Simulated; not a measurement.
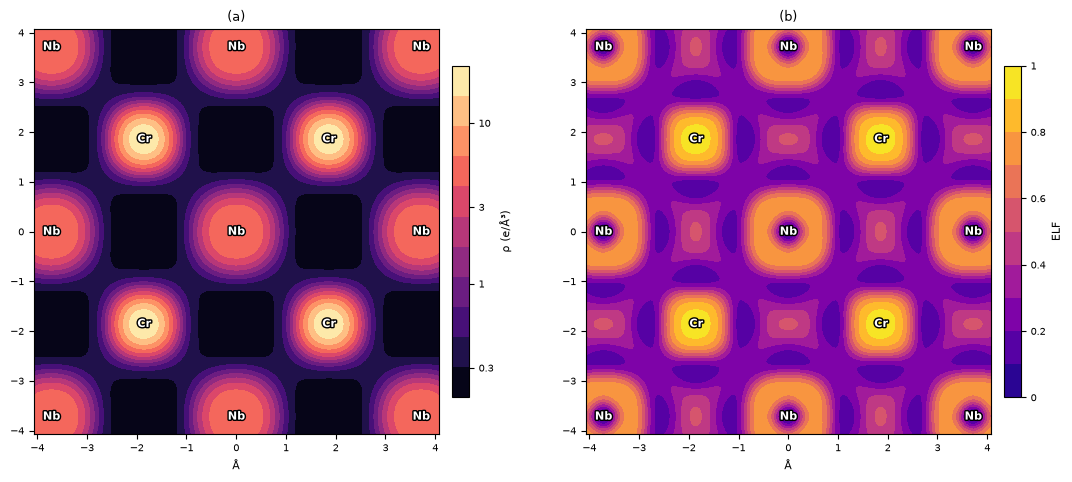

The picture shows: Nb3Cr. (a) valence electron density; (b) ELF on the (001) plane of the conventional cell.

Space group I4/mmm; a structure from a database of computed crystals, not necessarily the ambient phase; computed pressure about 9 GPa in this cell; the program warned that a starting moment wasn't kept; spin-polarised, but the moments vanished.

Level of theory: Kohn-Sham DFT of a periodic cell, PBE, built-in PAW.

```cif
data_structure
_symmetry_space_group_name_H-M 'P 1'
_symmetry_Int_Tables_number 1
_cell_length_a 3.7159
_cell_length_b 3.7159
_cell_length_c 9.3458
_cell_angle_alpha 90.000
_cell_angle_beta 90.000
_cell_angle_gamma 90.000
_cell_volume 129.05
loop_
_atom_site_label
_atom_site_type_symbol
_atom_site_fract_x
_atom_site_fract_y
_atom_site_fract_z
_atom_site_occupancy
Nb1 Nb 0.50000 0.00000 0.25000 1
Nb2 Nb 0.00000 0.50000 0.75000 1
Nb3 Nb 0.00000 0.50000 0.25000 1
Nb4 Nb 0.50000 0.00000 0.75000 1
Nb5 Nb 0.00000 0.00000 0.50000 1
Nb6 Nb 0.50000 0.50000 0.00000 1
Cr1 Cr 0.00000 0.00000 0.00000 1
Cr2 Cr 0.50000 0.50000 0.50000 1
```

Describe what can be read from this map.

- The plane passes through Nb and Cr nuclei.
- Nb–Cr (2.63 Å): the density is about 0.36 e/Å³ at the midpoint; the ELF is about 0.30 at the midpoint: no shared electron pair shows on this line.
- Between the atoms the lowest density in this plane is 0.2 e/Å³.
- The features right at Nb and Cr lie inside the PAW spheres, where the map follows smoothed inner orbitals and isn't to be read closely.

Metal or insulator at this level of theory?

It is gapless in this calculation (a metal or semimetal).

Cost: the PBE single point behind this (4 atoms in its input) needed 27 s on 2 threads of Arm Neoverse V2, with a peak memory of 0.62 GiB. The command was `dft run input.yaml --threads 2 --pin off --max-ram 5120MiB --backend cpu --events-out ev --progress --plain --runs-dir out`. The host was shared, so the time is rough. The program was a development build.
